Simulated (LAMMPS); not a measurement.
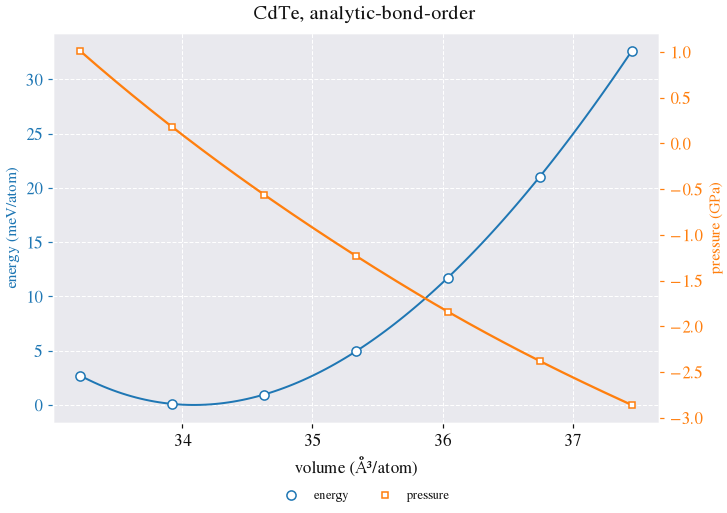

The picture above shows the energy and pressure against volume for CdTe, space group P6_3mc (No. 186).

Cell as given: a = 4.633 Å, b = 4.633 Å, c = 7.602 Å, α = 90.00°, β = 90.00°, γ = 120.00°; 4 atoms.

Method: interatomic potential or force field; energies at scaled volumes of the given cell, shape and fractions fixed unless a setting frees them, counted from the fit's minimum, third-order Birch-Murnaghan fit (LAMMPS 22 Jul 2025 update 4).

```tsv
setting	value
method	analytic-bond-order
potentials	CdZnTe_v2.bop.table
```

Q: Give the fitted equation-of-state parameters.

A: A third-order Birch–Murnaghan fit gives V0 = 34.09 Å³/atom, B0 = 37 GPa and B′ = 4.2.

Q: How does the pressure vary with volume?

A: It falls from 1.01 GPa at volume 33.21 Å³/atom to −2.86 GPa at 37.45 Å³/atom, and changes sign near 34.09 Å³/atom.

Caveats: shape and atomic fractions are frozen while scaling, which makes layered, chain and framework solids too stiff.

The LAMMPS run behind this took 0.13 s on one thread of Arm Neoverse V1. The command was `lmp -in in.lammps -log none -nocite`. The host was shared with other jobs.
